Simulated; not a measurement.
# The hydrogen interstitial H_i (bond centre, by O) in ZnO (P6_3mc) at charge 0

Aim: the structure, spin and electronic states of H_i (bond centre, by O) in ZnO (P6_3mc) with charge 0. The model is a cell of 72 host atoms with 1 H put in.

Main program and level: unnamed code; plane-wave PAW DFT, r2SCAN; relaxation and single points of a defect supercell.

## 1. The starting structure

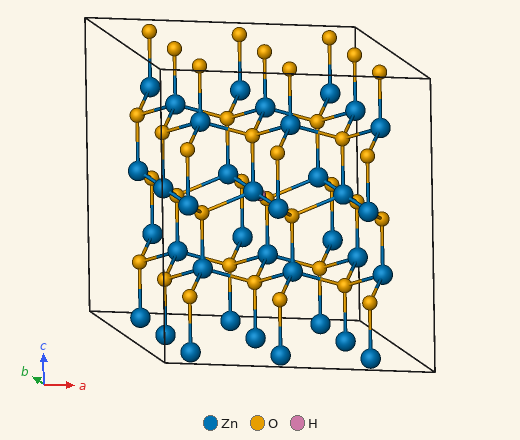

Start, viewed slightly off an axis; zinc blue, oxygen orange, hydrogen pink. H lies hidden behind other atoms in this view.

The cell holds 73 atoms: 36 Zn, 36 O and 1 H. Its edges and angles: a = 9.705 Å, b = 9.705 Å, c = 10.424 Å, α = 90.0°, β = 90.0°, γ = 120.0°. It derives from ZnO (space group P6_3mc). Nearest the centre at fractional (0.500, 0.333, 0.470): H73 at 0.00 Å, Zn30 at 0.99 Å, O35 at 0.99 Å, O32 at 2.47 Å, Zn33 at 2.47 Å, O27 at 2.49 Å, O3 at 2.49 Å, Zn62 at 2.49 Å.

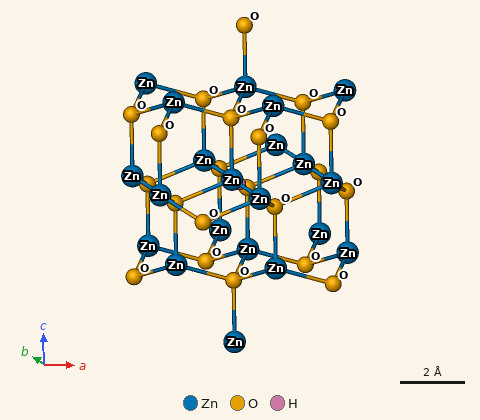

The atoms within 5 Å of the centre. H lies hidden behind other atoms in this view.

The host's dielectric constants go in as inputs: (5.30, 5.30, 5.34) for the electrons alone, (10.07, 10.07, 10.93) with the ions, from a response run on this crystal (DFPT, PBEsol) at that run's own cell.

The cell's shortest repeat is 9.7 Å.

The total moment is held at 1 μB.

## 2. Relaxing the atoms, r2SCAN

Each atom starts 0.05 Å or so off its site in a random direction: a symmetric start keeps its symmetry, and would miss off-centre moves and Jahn–Teller distortions. Forces are taken at one point at (¼, ¼, ¼). The electron count is odd, so at least one spin is unpaired; this run locks the moment at 1 μB.

q0_M1.relax/input.yaml

```yaml
crystal:
  lattice:
    - [9.70468648, 0.0, 0.0]
    - [-4.85234324, 8.40450503, 0.0]
    - [0.0, 0.0, 10.424417]
  atoms:
    - { symbol: Zn, position: [0.22222222, 0.11111111, 0.25020876] }
    - { symbol: Zn, position: [0.11111111, 0.22222222, 0.00020876] }
    - { symbol: O, position: [0.22222222, 0.11111111, 0.43994624] }
    - { symbol: O, position: [0.11111111, 0.22222222, 0.18994624] }
    - { symbol: Zn, position: [0.22222222, 0.11111111, 0.75020876] }
    - { symbol: Zn, position: [0.11111111, 0.22222222, 0.50020876] }
    - { symbol: O, position: [0.22222222, 0.11111111, 0.93994624] }
    - { symbol: O, position: [0.11111111, 0.22222222, 0.68994624] }
    - { symbol: Zn, position: [0.22222222, 0.44444444, 0.25020876] }
    - { symbol: Zn, position: [0.11111111, 0.55555556, 0.00020876] }
    - { symbol: O, position: [0.22222222, 0.44444444, 0.43994624] }
    - { symbol: O, position: [0.11111111, 0.55555556, 0.18994624] }
    - { symbol: Zn, position: [0.22222222, 0.44444444, 0.75020876] }
    - { symbol: Zn, position: [0.11111111, 0.55555556, 0.50020876] }
    - { symbol: O, position: [0.22222222, 0.44444444, 0.93994624] }
    - { symbol: O, position: [0.11111111, 0.55555556, 0.68994624] }
    - { symbol: Zn, position: [0.22222222, 0.77777778, 0.25020876] }
    - { symbol: Zn, position: [0.11111111, 0.88888889, 0.00020876] }
    - { symbol: O, position: [0.22222222, 0.77777778, 0.43994624] }
    - { symbol: O, position: [0.11111111, 0.88888889, 0.18994624] }
    - { symbol: Zn, position: [0.22222222, 0.77777778, 0.75020876] }
    - { symbol: Zn, position: [0.11111111, 0.88888889, 0.50020876] }
    - { symbol: O, position: [0.22222222, 0.77777778, 0.93994624] }
    - { symbol: O, position: [0.11111111, 0.88888889, 0.68994624] }
    - { symbol: Zn, position: [0.55555556, 0.11111111, 0.25020876] }
    - { symbol: Zn, position: [0.44444444, 0.22222222, 0.00020876] }
    - { symbol: O, position: [0.55555556, 0.11111111, 0.43994624] }
    - { symbol: O, position: [0.44444444, 0.22222222, 0.18994624] }
    - { symbol: Zn, position: [0.55555556, 0.11111111, 0.75020876] }
    - { symbol: Zn, position: [0.44444444, 0.22222222, 0.50020876] }
    - { symbol: O, position: [0.55555556, 0.11111111, 0.93994624] }
    - { symbol: O, position: [0.44444444, 0.22222222, 0.68994624] }
    - { symbol: Zn, position: [0.55555556, 0.44444444, 0.25020876] }
    - { symbol: Zn, position: [0.44444444, 0.55555556, 0.00020876] }
    - { symbol: O, position: [0.55555556, 0.44444444, 0.43994624] }
    - { symbol: O, position: [0.44444444, 0.55555556, 0.18994624] }
    - { symbol: Zn, position: [0.55555556, 0.44444444, 0.75020876] }
    - { symbol: Zn, position: [0.44444444, 0.55555556, 0.50020876] }
    - { symbol: O, position: [0.55555556, 0.44444444, 0.93994624] }
    - { symbol: O, position: [0.44444444, 0.55555556, 0.68994624] }
    - { symbol: Zn, position: [0.55555556, 0.77777778, 0.25020876] }
    - { symbol: Zn, position: [0.44444444, 0.88888889, 0.00020876] }
    - { symbol: O, position: [0.55555556, 0.77777778, 0.43994624] }
    - { symbol: O, position: [0.44444444, 0.88888889, 0.18994624] }
    - { symbol: Zn, position: [0.55555556, 0.77777778, 0.75020876] }
    - { symbol: Zn, position: [0.44444444, 0.88888889, 0.50020876] }
    - { symbol: O, position: [0.55555556, 0.77777778, 0.93994624] }
    - { symbol: O, position: [0.44444444, 0.88888889, 0.68994624] }
    - { symbol: Zn, position: [0.88888889, 0.11111111, 0.25020876] }
    - { symbol: Zn, position: [0.77777778, 0.22222222, 0.00020876] }
    - { symbol: O, position: [0.88888889, 0.11111111, 0.43994624] }
    - { symbol: O, position: [0.77777778, 0.22222222, 0.18994624] }
    - { symbol: Zn, position: [0.88888889, 0.11111111, 0.75020876] }
    - { symbol: Zn, position: [0.77777778, 0.22222222, 0.50020876] }
    - { symbol: O, position: [0.88888889, 0.11111111, 0.93994624] }
    - { symbol: O, position: [0.77777778, 0.22222222, 0.68994624] }
    - { symbol: Zn, position: [0.88888889, 0.44444444, 0.25020876] }
    - { symbol: Zn, position: [0.77777778, 0.55555556, 0.00020876] }
    - { symbol: O, position: [0.88888889, 0.44444444, 0.43994624] }
    - { symbol: O, position: [0.77777778, 0.55555556, 0.18994624] }
    - { symbol: Zn, position: [0.88888889, 0.44444444, 0.75020876] }
    - { symbol: Zn, position: [0.77777778, 0.55555556, 0.50020876] }
    - { symbol: O, position: [0.88888889, 0.44444444, 0.93994624] }
    - { symbol: O, position: [0.77777778, 0.55555556, 0.68994624] }
    - { symbol: Zn, position: [0.88888889, 0.77777778, 0.25020876] }
    - { symbol: Zn, position: [0.77777778, 0.88888889, 0.00020876] }
    - { symbol: O, position: [0.88888889, 0.77777778, 0.43994624] }
    - { symbol: O, position: [0.77777778, 0.88888889, 0.18994624] }
    - { symbol: Zn, position: [0.88888889, 0.77777778, 0.75020876] }
    - { symbol: Zn, position: [0.77777778, 0.88888889, 0.50020876] }
    - { symbol: O, position: [0.88888889, 0.77777778, 0.93994624] }
    - { symbol: O, position: [0.77777778, 0.88888889, 0.68994624] }
    - { symbol: H, position: [0.5, 0.333333, 0.470078] }
  host:
    repeats: [3, 3, 2]
    atoms:
      - { symbol: Zn, position: [0.66666667, 0.33333333, 0.50041752] }
      - { symbol: Zn, position: [0.33333333, 0.66666667, 0.00041752] }
      - { symbol: O, position: [0.66666667, 0.33333333, 0.87989248] }
      - { symbol: O, position: [0.33333333, 0.66666667, 0.37989248] }
basis:
  ecutwfc: 500
  xc_grid: 2
hamiltonian:
  xc: r2scan
  pseudopotentials: { kind: paw, paw: { folder: soft_1 } }
kpoints:
  mp_grid: { grid: [1, 1, 1], shift: [0.25, 0.25, 0.25] }
magnetization:
  spin_polarized: true
  initial_magnetization: 1
  spin_locking: { lock_magnetization: hard }
scf:
  occupations: { method: fixed }
  max_iter: 60
output:
  forces: true
  charged_corrections:
    epsilon: [5.3, 5.3, 5.34]
    static_epsilon: [10.07, 10.07, 10.93]
    defect_position: [0.5, 0.333333, 0.470078]
relax:
  f_tol: 0.02
  max_steps: 80
  random_displacement: { amplitude: 0.05, seed: 8941 }
checkpoint:
  write: "../q0_M1.relax.run"
  compress: false
  write_wavefunctions: true
  write_every: 100000
```

Launch:

```
dft run input.yaml --threads 8 --pin off --max-ram 15073MiB --backend cpu --events-out ev --progress --plain --runs-dir out
```

Numbers of over 12 decimals in the logs are rounded to 6 here.

Output:

```text
[... repeated set-up lines and file paths are left out, and long positions are rounded to six places ...]
Warning: This run holds its total moment fixed (magnetization.spin_locking.lock_magnetization: hard) and mixes its density by anderson or broyden (scf.mixing.algorithm, typed or taken by auto). [...]
Engine: dft, aarch64-unknown-linux-gnu
Pseudopotentials: kind: paw
Pseudopotential: Zn, paw, valence charge 12, recommended cutoff 500 eV (meta_gga), soft_1/Zn.paw
Pseudopotential: O, paw, valence charge 6, recommended cutoff 500 eV (meta_gga), soft_1/O.paw
Pseudopotential: H, paw, valence charge 1, recommended cutoff 500 eV (meta_gga), soft_1/H.paw
Functional definition: r2SCAN
  parameter k0 = 0.174
  parameter k1 = 0.065
  parameter a1 = 4.9479
  exchange = r2scan_x(k0 = k0, k1 = k1, a1 = a1)
  correlation = r2scan_c
Crystal: 73 atoms, lattice volume = 850.248 Å³
Basis set: ecut = 500 eV, 21561 PW (Γ), exchange–correlation on 144×144×160 points (8 copies of the dense FFT grid, shifted against one another)
Bands: 398, of which v1, the nominal top of the filled ones, is band 325 counted from 1 (324 counted from 0)
Symmetry: 1 space group operations
k-points: 1
Non-local potential: Zn, projectors of the file, l = 0: 2, l = 1: 2, l = 2: 3, l = 3: 1
Non-local potential: O, projectors of the file, l = 0: 2, l = 1: 2, l = 2: 1
Non-local potential: H, projectors of the file, l = 0: 2, l = 1: 1
PAW form: soft (Blöchl's): semilocal exchange-correlation on the pseudo side does not see the compensation charge
PAW frozen core: Zn, regenerated for the run's functional (the file was generated under x = pbe(κ = 0.804, μ = 0.219515), c = pbe(β = 0.066725))
PAW frozen core: O, regenerated for the run's functional (the file was generated under x = pbe(κ = 0.804, μ = 0.219515), c = pbe(β = 0.066725))
PAW one-centre angular grid: Zn, 590 points (default); XC on 160 Gauss nodes
PAW one-centre angular grid: O, 302 points (default); XC on 160 Gauss nodes
PAW one-centre angular grid: H, 302 points (default); XC on 160 Gauss nodes
Initial density: superposition of atomic densities (chi_scale 0.1, normalization cell, long waves kept (reshape's long-wave potential 0.06 eV rms))
Starting moments: Σ|m| = 1 μB on 73 of 73 sites
Initial wavefunctions: pseudopotential atomic-orbital guess
Functional: x = r2scan, c = r2scan; τ floored in thin density (d = 2e-4 eV/Å³)
SCF iter   1: F=—  HF=-140242.594988 eV  |F-HF|=—  |Δ(HF+E_count)|=         —  Δρ=6.37e-2 (↑6.12e-2 ↓6.37e-2)  dr2=7.04e1  dr2_τ=4.21e-1  dr2_m=1.47e-2  M=1.000 μB ∫|m|=1.000 μB  β_m=1.20  ethr=3.10e-3  ⟨swp⟩=5.0  Hψ=3326  notcnv=0  defer=142
preconditioner: auto → Resta (q_TF=auto, 2.608 Å⁻¹)  ε∞=5.7  [insulator: Δε(μ)=0.813 eV  Ē_g=15.017 eV  n_scr=242 (ndim 8)  ℏωp=32.4 eV  f_vac=0.000  ε∞_Penn≈5.7]
spin=Collinear: Resta preconditioning applied to the charge; magnetization (m = ρ↑ − ρ↓) channel mixes plain (no charge-response kernel on spin).
SCF iter   2: F=—  HF=-140227.251683 eV  |F-HF|=—  |Δ(HF+E_count)|=    1.53e1  Δρ=3.32e-2 (↑3.32e-2 ↓3.30e-2)  dr2=2.26e1  dr2_τ=9.07e-2  dr2_m=7.27e-4  M=1.000 μB ∫|m|=1.027 μB  β_m=1.20  ethr=3.10e-3  ⟨swp⟩=2.0  Hψ=1453  notcnv=0  defer=139  κ⁻¹=1.0e0(r=1)
SCF iter   3: F=—  HF=-140224.592477 eV  |F-HF|=—  |Δ(HF+E_count)|=    2.66e0  Δρ=8.92e-3 (↑8.87e-3 ↓8.92e-3)  dr2=2.60e0  dr2_τ=1.54e-2  dr2_m=9.17e-4  M=1.000 μB ∫|m|=1.053 μB  β_m=1.20  ethr=3.10e-3  ⟨swp⟩=2.5  Hψ=1341  notcnv=0  defer=140  κ⁻¹=1.5e-2(r=2)
SCF iter   4: F=—  HF=-140224.111954 eV  |F-HF|=—  |Δ(HF+E_count)|=   4.81e-1  Δρ=4.35e-3 (↑4.33e-3 ↓4.35e-3)  dr2=5.00e-1  dr2_τ=6.89e-3  dr2_m=1.23e-3  M=1.000 μB ∫|m|=1.055 μB  β_m=1.20  ethr=4.01e-4  ⟨swp⟩=3.0  Hψ=1663  notcnv=0  defer=142  κ⁻¹=8.5e-3(r=3)
SCF iter   5: F=—  HF=-140224.438477 eV  |F-HF|=—  |Δ(HF+E_count)|=   3.27e-1  Δρ=3.96e-3 (↑3.96e-3 ↓3.77e-3)  dr2=2.08e-1  dr2_τ=1.53e-3  dr2_m=2.35e-4  M=1.000 μB ∫|m|=1.083 μB  β_m=1.20  ethr=7.70e-5  ⟨swp⟩=3.0  Hψ=1710  notcnv=0  defer=143  κ⁻¹=8.4e-4(r=4)
SCF iter   6: F=—  HF=-140224.524966 eV  |F-HF|=—  |Δ(HF+E_count)|=   8.65e-2  Δρ=1.31e-3 (↑9.10e-4 ↓1.31e-3)  dr2=3.07e-2  dr2_τ=3.20e-4  dr2_m=8.33e-4  M=1.000 μB ∫|m|=1.064 μB  β_m=1.20  ethr=3.21e-5  ⟨swp⟩=3.0  Hψ=1301  notcnv=0  defer=143  κ⁻¹=3.6e-4(r=5)
SCF iter   7: F=—  HF=-140224.515255 eV  |F-HF|=—  |Δ(HF+E_count)|=   9.71e-3  Δρ=7.64e-4 (↑7.64e-4 ↓6.27e-4)  dr2=9.82e-3  dr2_τ=6.34e-5  dr2_m=1.47e-4  M=1.000 μB ∫|m|=1.058 μB  β_m=1.20  ethr=4.73e-6  ⟨swp⟩=3.0  Hψ=1313  notcnv=0  defer=143  κ⁻¹=1.7e-4(r=6)
SCF iter   8: F=—  HF=-140224.508893 eV  |F-HF|=—  |Δ(HF+E_count)|=   6.36e-3  Δρ=3.57e-4 (↑3.47e-4 ↓3.57e-4)  dr2=1.24e-3  dr2_τ=1.54e-5  dr2_m=2.38e-6  M=1.000 μB ∫|m|=1.061 μB  β_m=1.20  ethr=1.51e-6  ⟨swp⟩=2.5  Hψ=1519  notcnv=0  defer=143  κ⁻¹=1.5e-5(r=7)
SCF iter   9: F=—  HF=-140224.515441 eV  |F-HF|=—  |Δ(HF+E_count)|=   6.55e-3  Δρ=3.04e-4 (↑3.04e-4 ↓2.80e-4)  dr2=9.38e-4  dr2_τ=5.77e-6  dr2_m=3.39e-6  M=1.000 μB ∫|m|=1.063 μB  β_m=1.20  ethr=1.90e-7  ⟨swp⟩=3.0  Hψ=1490  notcnv=0  defer=143  κ⁻¹=3.0e-6(r=8)
[...]
relax step  10: F+E_penalty+E_count = -140232.21185934 eV  Δ(F+E_penalty+E_count) = -8.829e-3 eV  max|allowed force component| = 5.651e-2 eV/Å  Δτ_max = 0.0665 Å  (11 SCF iters, accepted)
relax step  11: F+E_penalty+E_count = -140232.21275191 eV  Δ(F+E_penalty+E_count) = -8.926e-4 eV  max|allowed force component| = 3.247e-2 eV/Å  Δτ_max = 0.0343 Å  (9 SCF iters, accepted)
relax step  12: F+E_penalty+E_count = -140232.21312276 eV  Δ(F+E_penalty+E_count) = -3.709e-4 eV  max|allowed force component| = 2.941e-2 eV/Å  Δτ_max = 0.0249 Å  (8 SCF iters, accepted)
relax step  13: F+E_penalty+E_count = -140232.21286438 eV  Δ(F+E_penalty+E_count) = +2.584e-4 eV  max|allowed force component| = 3.194e-2 eV/Å  Δτ_max = 0.0115 Å  (8 SCF iters, rejected (line search))
[...]
relax step  14: F+E_penalty+E_count = -140232.21323757 eV  Δ(F+E_penalty+E_count) = -1.148e-4 eV  max|allowed force component| = 6.910e-3 eV/Å  Δτ_max = 0.0056 Å  (8 SCF iters, accepted)
NSCF: frozen V_eff on 1 k-points
the band table was solved once a step of the walk had ended and its energy, with any forces and stress, was formed, with the checks that follow a solve (3047 applications of the Hamiltonian). They found nothing against the state; [...]
iter 1 solved again at ethr=1.93e-12 eV; its pass at ethr=3.10e-3 eV (dr2=1.25e-8 eV) is discarded
SCF iter   1: F=—  HF=-140232.213238 eV  |F-HF|=—  |Δ(HF+E_count)|=         —  Δρ=9.65e-7 (↑9.65e-7 ↓9.51e-7)  dr2=1.25e-8  dr2_τ=2.31e-10  dr2_m=5.41e-11  M=1.000 μB ∫|m|=1.044 μB  β_m=1.20  ethr=1.93e-12  ⟨swp⟩=2.0  Hψ=2807  notcnv=0
SCF iter   2: F=-140232.213238 eV  HF=-140232.213238 eV  |F-HF|=1.30e-8  |Δ(HF+E_count)|=   1.39e-8  Δρ=7.08e-7 (↑7.03e-7 ↓7.08e-7)  dr2=7.60e-9  dr2_τ=1.26e-10  dr2_m=1.78e-12  M=1.000 μB ∫|m|=1.044 μB  ethr=1.92e-12  ⟨swp⟩=2.5  Hψ=1454  notcnv=0
SCF 15 converged in 2 iterations: F = -140232.213238 eV  dr2 = 7.60e-9
NSCF: frozen V_eff on 1 k-points
the band table was solved once a step of the walk had ended and its energy, with any forces and stress, was formed, with the checks that follow a solve (2235 applications of the Hamiltonian). They found nothing against the state; [...]
SCF converged after 2 iterations
Stability not checked: this state was not tested for a lower state beside it, because the mixer in use, unlike msr1, does not test its closes by its own steps (another_mixer; see scf.mixing.algorithm and scf.lower_state_search)
Magnetization: 1.0000 μB (325.0000 up, 324.0000 down)
Absolute magnetization: 1.0590 μB (∫|ρ↑−ρ↓|, with the PAW one-centre terms)
Spin contamination: 0.0002 ħ² per cell (⟨S²⟩ above its minimum at these occupations)
Per-site moments (μB) at R_I (Å): [(0.00197437, 0.809767), (0.00166755, 0.810662), (0.014746, 0.783086), [... 70 left out ...]
Free energy (F): -140232.213238 eV
Harris-Foulkes:  -140232.213238 eV  (|F-HF|=1.30e-8)
Internal energy: -140232.213238 eV  (E = F + TS)
E sigma→0 (E₀):  -140232.213238 eV
Fermi energy:    9.458799 (↑ 9.458799, ↓ 6.756547) eV
--- Per-component energies (eV) ---
  E_band       = 856.894595
  E_kinetic    = 11364.580371
  E_local      = -80247.301686  (includes V_loc(G=0)·N_el)
  E_nonlocal   = 31809.967923
  E_hartree    = 30285.572027
  E_xc         = -5057.625006
  E_vxc        = -5504.288440  (∫ρ·V_xc dr)
  E_paw        = -75003.615816  (= ΣΔE_a)
  E_vpaw       = -17461.509240  (= ΣTr[D̂ρ^β])
  E_aug_tail   = 0.011620  (compensation charges beyond the density's cutoff)
  E_vtau       = 324.290336  (kinetic-family band-sum trace: ∫τ·v_τ [+ j·A + Jᵃ·Aᵃ] dr)
  E_ewald      = -53376.078582
  E_core_change = -7.724088  (= ΣΔE_core)
  E_smearing   = -0.000000  (= −TS)
  E_closure    = -0.000000  (closes the sum)
  Σ components = -140232.213238   (vs F -140232.213238, Δ=0.00e0)
--- Forces (eV/Å), atoms counted from 1 ---
  atom   1  Zn     0.00035935     0.00045996    -0.00031170
  atom   2  Zn     0.00018561     0.00015210     0.00024024
  atom   3  O      0.00027089    -0.00046177    -0.00016152
  [... 23 atoms left out ...]
  atom  27  O     -0.00043756    -0.00050208    -0.00004528
  [... 2 atoms left out ...]
  atom  30  Zn     0.00067414     0.00115070    -0.00059301
  [... 1 atom left out ...]
  atom  32  O     -0.00003050    -0.00033977     0.00047128
  atom  33  Zn     0.00013809     0.00048653     0.00090126
  [... 1 atom left out ...]
  atom  35  O      0.00000885    -0.00693686     0.00206462
  [... 1 atom left out ...]
  atom  37  Zn    -0.00014046     0.00007357    -0.00005209
  atom  38  Zn    -0.00012023     0.00004772    -0.00040734
  [... 23 atoms left out ...]
  atom  62  Zn     0.00009436    -0.00006886    -0.00037960
  [... 10 atoms left out ...]
  atom  73  H     -0.00159399     0.00216764    -0.00367980
  max |Σ_I F_I| component: 2.35e-3 eV/Å
--- Band table (eV) ---
  k-point 0 ↑: bands = ["-14.0813", "-12.1410", "-12.0221", "-11.9752", [... 390 left out ...] "17.8170", "17.8455", "17.8632", "18.0514"]
  k-point 0 ↓: bands = ["-14.0573", "-12.1132", "-11.9966", "-11.9507", [... 390 left out ...] "17.8478", "17.8764", "17.8955", "18.0863"]
--- Relaxed structure (14 steps of the walk, 12 accepted, 0 SCFs on fresh bases) ---
  F+E_penalty+E_count = -140232.21323757 eV   max|allowed force component| = 6.910e-3 eV/Å
  atoms:
    - { symbol: Zn, position: [0.224868, 0.113823, 0.249456] }
    - { symbol: Zn, position: [0.110414, 0.223859, 0.002708] }
    - { symbol: O, position: [0.219699, 0.107791, 0.440712] }
    [... 23 atoms left out ...]
    - { symbol: O, position: [0.555187, 0.108214, 0.440998] }
    [... 2 atoms left out ...]
    - { symbol: Zn, position: [0.405388, 0.144443, 0.530238] }
    [... 1 atom left out ...]
    - { symbol: O, position: [0.442009, 0.217300, 0.701432] }
    - { symbol: Zn, position: [0.561433, 0.455440, 0.227546] }
    [... 1 atom left out ...]
    - { symbol: O, position: [0.567996, 0.467500, 0.426671] }
    [... 1 atom left out ...]
    - { symbol: Zn, position: [0.555668, 0.444236, 0.751403] }
    - { symbol: Zn, position: [0.438794, 0.559586, 0.502924] }
    [... 23 atoms left out ...]
    - { symbol: Zn, position: [0.788810, 0.560108, 0.503248] }
    [... 10 atoms left out ...]
    - { symbol: H, position: [0.511101, 0.352829, 0.434123] }
```

The job ended after 11 min (8 threads of Arm Neoverse V1, shared host; peak memory 5.2 GiB; 85 min of CPU time).

[end of part 1 of 2]

[Logs are printed without paths, hosts, clocks, repeated set-up lines and the standing remarks that a program may print on its own settings, such as how far it seeks lower states.]

[Hosts, paths, dates, database ids (printed as entryN), source tags and the programs' standing remarks are cut or masked in the printed files.]

[A defect's name tells the site on which it was built; relaxed atoms can leave that site.]

[For some hosts the program warned that the k-mesh of the response run may be too coarse for force constants and the static dielectric constant; such warnings are not shown here.]
